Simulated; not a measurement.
# Bands of WS₂ along high-symmetry lines, by element

Tungstenite (WS₂) (space group P6₃/mmc, No. 194), a = 3.180 Å and c = 12.500 Å. Computed with PBE and spin–orbit coupling (a plane-wave cutoff of 600 eV and 18 × 18 × 4 k-points). The size of the dots shows how much of each state lies on each element, as shares of the weight projected on atoms.

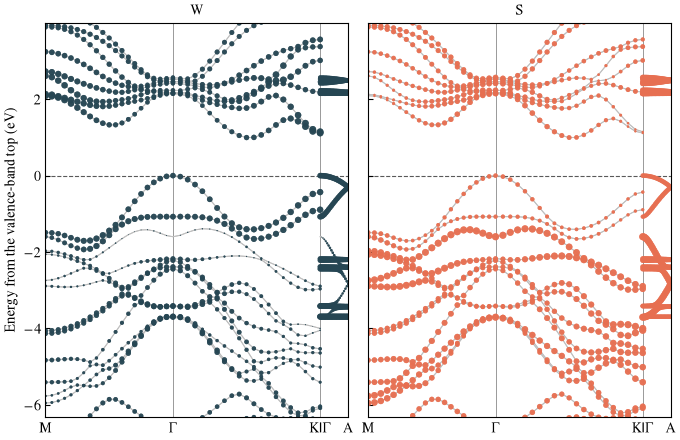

At the valence-band top, at Γ, 61 % of the weight lies on W and 39 % on S. At the conduction-band bottom, between K and Γ (about 50 % of the way from K), 55 % of the weight lies on W and 45 % on S. On the lines shown, the highest filled state is at Γ, the lowest empty one between K and Γ (about 50 % of the way from K). That makes an indirect gap of 1.00 eV. Vertical transitions start at 1.55 eV, at K. Gaps from PBE tend to fall short of measured ones, often by a third or more.

Cost of the run (SCF and bands, PBE, spin-orbit, WS2, 6 atoms, k-mesh 18×18×4, cutoff 600 eV): 2.5 min of wall time on 4 threads of Arm Neoverse V1, shared host.
